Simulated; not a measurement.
**Single-point calculation, with input and output: Co₅O (part 1 of 2)**

Co₅O (slab, 6 atoms in the cell), computed with DFT, PBEsol, plane waves, PAW, spin-polarised.

The structure derives from an entry of the Crystallography Open Database. Figures and captions count atoms from 1; the log counts them from 0 in places.

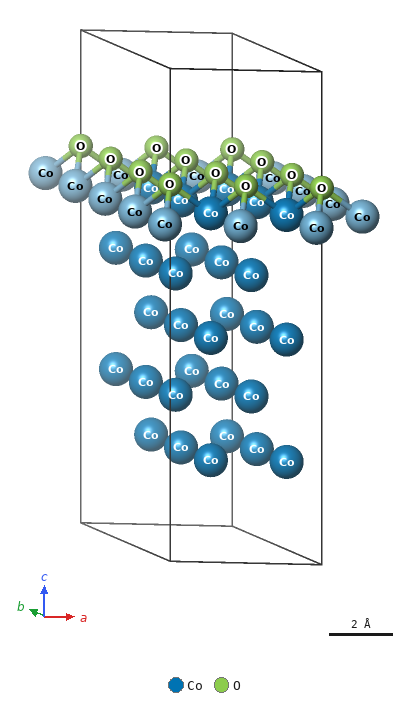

*The input geometry (ball-and-stick view of the 2 × 3 repeat of the cell, with the vacuum cut short, seen slightly off an axis; neighbours outside the cell are drawn fainter). An atom can appear more than once, as a periodic image.*

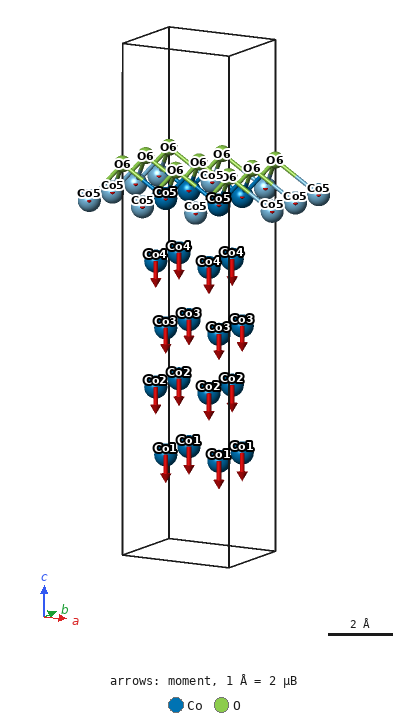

*Magnetic moments of the sites as red arrows (ball-and-stick view of the 2 × 2 repeat of the cell, with the vacuum cut short, seen slightly off an axis; neighbours outside the cell are drawn fainter; atoms are numbered from 1 in the order of the input); small moments hardly show. The run is collinear, so the axis drawn is arbitrary.*

Site moments: Co1 (−1.79 μB); Co2 (−1.73 μB); Co4 (−1.70 μB); Co3 (−1.64 μB); Co5 (−0.16 μB). They are counted near the atoms and needn't add up to the moment of the cell.

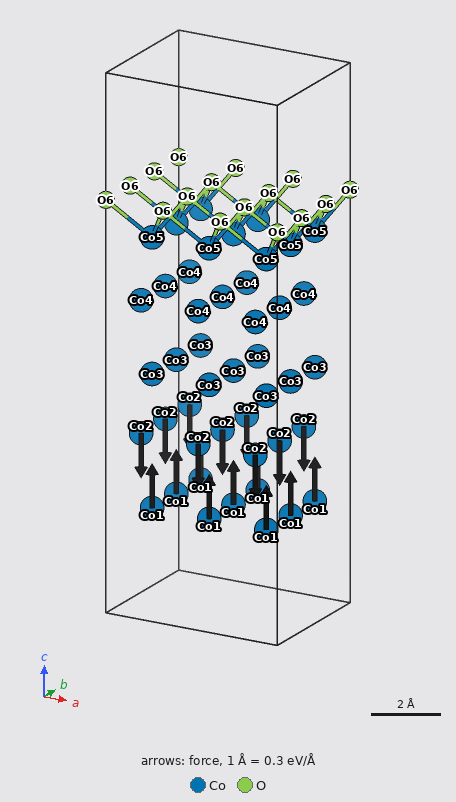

*Forces on the atoms as black arrows (ball-and-stick view of the 3 × 3 repeat of the cell, with the vacuum cut short, seen slightly off an axis; atoms are numbered from 1 in the order of the input); the smallest are left out.*

The largest act on Co2 (0.41 eV/Å); Co1 (0.40 eV/Å). The geometry is not a stationary point of this energy.

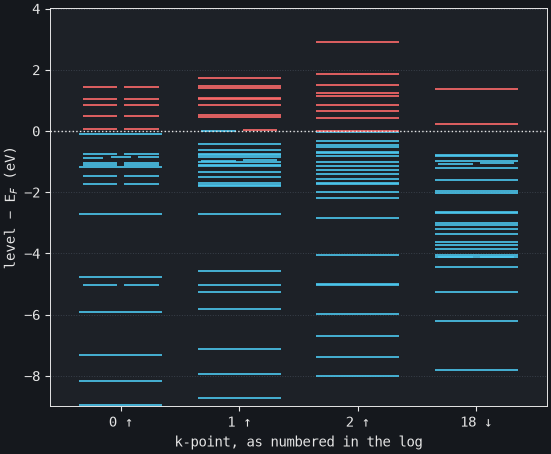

*Kohn–Sham levels near the Fermi level (dotted) at the few k-points that the log prints; levels within 0.02 eV of each other stand side by side.*

The system is metallic on the full mesh.

These pictures come from the run below.

**The input**
```yaml
crystal:
  lattice:
    - [2.4564223074, 0.0, 0.0]
    - [-1.2282111537, 2.1273241206, 0.0]
    - [0.0, 0.0, 26.93882722]
  atoms:
    - { symbol: Co, position: [0.6666666667, 0.3333333333, 0.3155296974], spin: 1.94 }
    - { symbol: Co, position: [0.3333333333, 0.6666666667, 0.3892042783], spin: 1.87 }
    - { symbol: Co, position: [0.6666666667, 0.3333333333, 0.4641423788], spin: -1.83 }
    - { symbol: Co, position: [0.3333333333, 0.6666666667, 0.5365820296], spin: -1.86 }
    - { symbol: Co, position: [0.6666666667, 0.3333333333, 0.6155716209], spin: 1.92 }
    - { symbol: O, position: [0.0, 0.0, 0.6544154298], spin: -2.0 }
basis:
  ecutwfc: 420
kpoints:
  mp_grid: { grid: [12, 12, 1] }
hamiltonian:
  xc: pbesol
scf:
  occupations: { method: gaussian, width: 0.1 }
output:
  forces: true
  eigenvalues: true
magnetization:
  spin_polarized: true
efield:
  axis: 3
  dipole_correction: true
  ramp_width: 0.04
```

Run as:
```bash
dft run input.yaml --threads 2 --pin off --max-ram 5120MiB --backend cpu --events-out ev --progress --plain --runs-dir out
```

**Output**
```
Engine: dft, aarch64-unknown-linux-gnu
Pseudopotentials: kind: paw
Pseudopotential: Co, paw, valence charge 17, recommended cutoff 420 eV (normal), Co.paw
Pseudopotential: O, paw, valence charge 6, recommended cutoff 420 eV (normal), O.paw
Functional definition: PBEsol
  exchange = pbesol_x
  correlation = pbesol_c
Crystal: 6 atoms, lattice volume = 140.772 Å³
Basis set: ecut = 420 eV, 2689 PW (Γ), exchange–correlation on 36×36×384 points (8 copies of the dense FFT grid, shifted against one another)
Bands: 62, of which v1, the nominal top of the filled ones, is band 46 counted from 1 (45 counted from 0)
Symmetry: 6 space group operations
k-points: 19 of 144 (time reversal used)
Non-local potential: Co, projectors of the file, l = 0: 3, l = 1: 2, l = 2: 3, l = 3: 1
Non-local potential: O, projectors of the file, l = 0: 2, l = 1: 2, l = 2: 1
PAW form: soft (Blöchl's): semilocal exchange-correlation on the pseudo side does not see the compensation charge
PAW frozen core: Co, regenerated for the run's functional, and the local potential with it (the file was generated under x = pbe(κ = 0.804, μ = 0.2195149727645171), c = pbe(β = 0.06672455060314922))
PAW frozen core: O, regenerated for the run's functional, and the local potential with it (the file was generated under x = pbe(κ = 0.804, μ = 0.2195149727645171), c = pbe(β = 0.06672455060314922))
PAW one-centre angular grid: Co, 590 points (default); XC on 64 Gauss nodes
PAW one-centre angular grid: O, 110 points (default); XC on 64 Gauss nodes
Initial density: superposition of atomic densities (neutral atoms: chi_scale 0, normalization atom)
Starting moments: Σ|m| = 11.42 μB on 6 of 6 sites
Initial wavefunctions: pseudopotential atomic-orbital guess
Functional: x = pbesol(κ = 0.804, μ = 0.12345679012345678), c = pbesol(β = 0.046)
SCF iter   1: F=—  HF=-26021.335564 eV  |F-HF|=—  |Δ(HF+E_count)|=         —  Δρ=1.02e-1 (↑1.02e-1 ↓5.72e-2)  dr2=2.66e1  dr2_m=5.40e0  M=0.725 μB ∫|m|=7.299 μB  β_m=0.30  ethr=3.10e-3  p=0.000 e·Å  D=8.48e-6 V/Å  ΔV_dip=-0.00 eV  dr2_dipole=4.76e0  V_vac-E_F(+/−)=7.28/7.28 eV  ⟨swp⟩=11.0  Hψ=13088  notcnv=0  defer=78
Mixer restart at iter 1: flushing history
efield: sawtooth ramp at fractional position 0.9650 (placed from the atoms, in the widest stretch of the axis that holds none; the zero of the levels goes with the place), width 0.0400; the density the first Hamiltonian is built on has a dipole p = 0.000 e·Å; the dipole correction subtracts the counter field D = 8.48e-6 V/Å, which shifts the + side's vacuum level by -0.00 eV against the − side's; the planar-averaged density in the ramp window peaks in size at 1.2e-5 e/Å³
preconditioner: auto → LDOS  [metal: Δε(μ)=0.004 eV  Ē_g=9.546 eV  σ=0.100 eV  W_gap=0.02  n_scr=20 (ndim 8)  ℏωp=22.4 eV  f_vac=0.552  D(μ)=6.18/eV (n_scr^D=24)]
spin=Collinear: LDOS preconditioning applied to the charge; magnetization (m = ρ↑ − ρ↓) channel mixes plain (no charge-response kernel on spin).
SCF iter   2: F=—  HF=-26018.934588 eV  |F-HF|=—  |Δ(HF+E_count)|=    2.40e0  Δρ=7.19e-2 (↑7.19e-2 ↓4.87e-2)  dr2=5.62e0  dr2_m=4.33e0  M=0.240 μB ∫|m|=7.283 μB  β_m=0.41  ethr=3.10e-3  p=-0.001 e·Å  D=-7.17e-4 V/Å  ΔV_dip=0.02 eV  dr2_dipole=1.48e0  V_vac-E_F(+/−)=6.41/6.39 eV  ⟨swp⟩=3.4  Hψ=5293  notcnv=1  defer=328
density mixer auto → msr1: a metal under ldos (density of states about μ 3.09 of a free-electron gas's, 20 screened modes)
SCF iter   3: F=—  HF=-26022.372674 eV  |F-HF|=—  |Δ(HF+E_count)|=    3.44e0  Δρ=4.20e-2 (↑4.20e-2 ↓3.31e-2)  dr2=1.04e0  dr2_m=1.62e0  M=0.128 μB ∫|m|=6.820 μB  β_m=0.48  ethr=3.10e-3  p=-0.017 e·Å  D=-2.23e-2 V/Å  ΔV_dip=0.60 eV  dr2_dipole=2.12e-1  V_vac-E_F(+/−)=6.31/5.71 eV  ⟨swp⟩=3.0  Hψ=3866  notcnv=0  defer=327
SCF iter   4: F=—  HF=-26023.282848 eV  |F-HF|=—  |Δ(HF+E_count)|=   9.10e-1  Δρ=1.14e-2 (↑7.85e-3 ↓1.14e-2)  dr2=4.89e-1  dr2_m=2.95e-2  M=-0.049 μB ∫|m|=6.809 μB  β_m=0.50  ethr=1.15e-3  p=-0.040 e·Å  D=-5.12e-2 V/Å  ΔV_dip=1.38 eV  dr2_dipole=7.95e-2  V_vac-E_F(+/−)=6.54/5.17 eV  ⟨swp⟩=2.7  Hψ=3815  notcnv=0  defer=321
SCF iter   5: F=—  HF=-26023.243428 eV  |F-HF|=—  |Δ(HF+E_count)|=   3.94e-2  Δρ=6.53e-3 (↑3.24e-3 ↓6.53e-3)  dr2=3.35e-2  dr2_m=2.66e-2  M=-0.035 μB ∫|m|=6.747 μB  β_m=0.55  ethr=5.38e-4  p=-0.042 e·Å  D=-5.36e-2 V/Å  ΔV_dip=1.44 eV  dr2_dipole=4.04e-3  V_vac-E_F(+/−)=6.68/5.23 eV  ⟨swp⟩=2.1  Hψ=3534  notcnv=0  defer=321
SCF iter   6: F=—  HF=-26023.250793 eV  |F-HF|=—  |Δ(HF+E_count)|=   7.36e-3  Δρ=3.15e-3 (↑3.15e-3 ↓1.45e-3)  dr2=7.69e-3  dr2_m=5.16e-3  M=-0.067 μB ∫|m|=6.756 μB  β_m=0.50  ethr=3.68e-5  p=-0.043 e·Å  D=-5.49e-2 V/Å  ΔV_dip=1.48 eV  dr2_dipole=8.31e-5  V_vac-E_F(+/−)=6.68/5.20 eV  ⟨swp⟩=3.4  Hψ=5029  notcnv=0  defer=321
SCF iter   7: F=—  HF=-26023.247416 eV  |F-HF|=—  |Δ(HF+E_count)|=   3.38e-3  Δρ=8.19e-4 (↑6.65e-4 ↓8.19e-4)  dr2=4.67e-4  dr2_m=5.53e-4  M=-0.075 μB ∫|m|=6.760 μB  β_m=0.61  ethr=8.45e-6  p=-0.043 e·Å  D=-5.51e-2 V/Å  ΔV_dip=1.48 eV  dr2_dipole=1.13e-5  V_vac-E_F(+/−)=6.66/5.17 eV  ⟨swp⟩=2.6  Hψ=4095  notcnv=0  defer=321
SCF iter   8: F=—  HF=-26023.248739 eV  |F-HF|=—  |Δ(HF+E_count)|=   1.32e-3  Δρ=4.20e-4 (↑4.20e-4 ↓2.90e-4)  dr2=2.58e-4  dr2_m=7.97e-5  M=-0.077 μB ∫|m|=6.762 μB  β_m=0.63  ethr=5.13e-7  p=-0.043 e·Å  D=-5.49e-2 V/Å  ΔV_dip=1.48 eV  dr2_dipole=4.26e-7  V_vac-E_F(+/−)=6.64/5.16 eV  ⟨swp⟩=2.9  Hψ=4274  notcnv=0  defer=321
SCF iter   9: F=—  HF=-26023.248899 eV  |F-HF|=—  |Δ(HF+E_count)|=   1.60e-4  Δρ=2.20e-4 (↑2.20e-4 ↓1.75e-4)  dr2=2.29e-5  dr2_m=4.34e-5  M=-0.079 μB ∫|m|=6.762 μB  β_m=0.71  ethr=2.84e-7  p=-0.042 e·Å  D=-5.46e-2 V/Å  ΔV_dip=1.47 eV  dr2_dipole=6.90e-7  V_vac-E_F(+/−)=6.63/5.16 eV  ⟨swp⟩=2.3  Hψ=3645  notcnv=0  defer=321
SCF iter  10: F=—  HF=-26023.248905 eV  |F-HF|=—  |Δ(HF+E_count)|=   6.23e-6  Δρ=9.25e-5 (↑9.25e-5 ↓5.46e-5)  dr2=1.79e-5  dr2_m=1.74e-6  M=-0.080 μB ∫|m|=6.764 μB  β_m=0.63  ethr=2.52e-8  p=-0.043 e·Å  D=-5.47e-2 V/Å  ΔV_dip=1.47 eV  dr2_dipole=6.27e-8  V_vac-E_F(+/−)=6.63/5.16 eV  ⟨swp⟩=2.4  Hψ=4209  notcnv=0  defer=321
SCF iter  11: F=—  HF=-26023.248902 eV  |F-HF|=—  |Δ(HF+E_count)|=   3.35e-6  Δρ=4.93e-5 (↑2.01e-5 ↓4.93e-5)  dr2=6.38e-6  dr2_m=8.81e-7  M=-0.080 μB ∫|m|=6.765 μB  β_m=0.60  ethr=1.97e-8  p=-0.043 e·Å  D=-5.47e-2 V/Å  ΔV_dip=1.47 eV  dr2_dipole=1.84e-6  V_vac-E_F(+/−)=6.63/5.16 eV  ⟨swp⟩=2.6  Hψ=4162  notcnv=0  defer=321
SCF iter  12: F=—  HF=-26023.248901 eV  |F-HF|=—  |Δ(HF+E_count)|=   3.18e-7  Δρ=2.06e-5 (↑2.06e-5 ↓1.58e-5)  dr2=1.00e-6  dr2_m=1.58e-7  M=-0.080 μB ∫|m|=6.764 μB  β_m=0.58  ethr=7.01e-9  p=-0.043 e·Å  D=-5.47e-2 V/Å  ΔV_dip=1.47 eV  dr2_dipole=1.01e-7  V_vac-E_F(+/−)=6.63/5.16 eV  ⟨swp⟩=3.0  Hψ=3936  notcnv=0  defer=321
SCF iter  13: F=—  HF=-26023.248902 eV  |F-HF|=—  |Δ(HF+E_count)|=   1.58e-7  Δρ=1.20e-5 (↑9.21e-6 ↓1.20e-5)  dr2=3.03e-7  dr2_m=3.45e-8  M=-0.080 μB ∫|m|=6.765 μB  β_m=0.51  ethr=1.10e-9  p=-0.043 e·Å  D=-5.47e-2 V/Å  ΔV_dip=1.47 eV  dr2_dipole=1.14e-8  V_vac-E_F(+/−)=6.63/5.16 eV  ⟨swp⟩=2.8  Hψ=4324  notcnv=0  defer=321
SCF iter  14: F=—  HF=-26023.248902 eV  |F-HF|=—  |Δ(HF+E_count)|=   4.70e-8  Δρ=4.44e-6 (↑2.26e-6 ↓4.44e-6)  dr2=2.08e-8  dr2_m=9.99e-9  M=-0.080 μB ∫|m|=6.765 μB  β_m=0.76  ethr=3.33e-10  p=-0.043 e·Å  D=-5.47e-2 V/Å  ΔV_dip=1.47 eV  dr2_dipole=3.34e-9  V_vac-E_F(+/−)=6.63/5.16 eV  ⟨swp⟩=2.1  Hψ=3243  notcnv=0  defer=321
SCF iter  15: F=-26023.248902 eV  HF=-26023.248902 eV  |F-HF|=4.74e-8  |Δ(HF+E_count)|=   2.98e-8  Δρ=2.76e-6 (↑2.76e-6 ↓2.35e-6)  dr2=4.88e-8  dr2_m=2.02e-9  M=-0.080 μB ∫|m|=6.765 μB  ethr=2.29e-11  p=-0.043 e·Å  D=-5.47e-2 V/Å  ΔV_dip=1.47 eV  dr2_dipole=1.97e-9  V_vac-E_F(+/−)=6.63/5.16 eV  ⟨swp⟩=13.3  Hψ=14085  notcnv=0
SCF 1 converged in 15 iterations: F = -26023.248902 eV  dr2 = 4.88e-8
  greatest PAW one-centre occupation: 1.002 electrons in one spin orbital (limit 2), on the Co atom at site 0 (counted from 0), in its partial waves of l = 1
```

Time and hardware: a run of the calculation behind this (6 atoms in its input) took 73 s on 2 threads of Arm Neoverse V2, with a peak memory of 0.6 GiB. The host was shared, so the time is rough. The program was a development build.
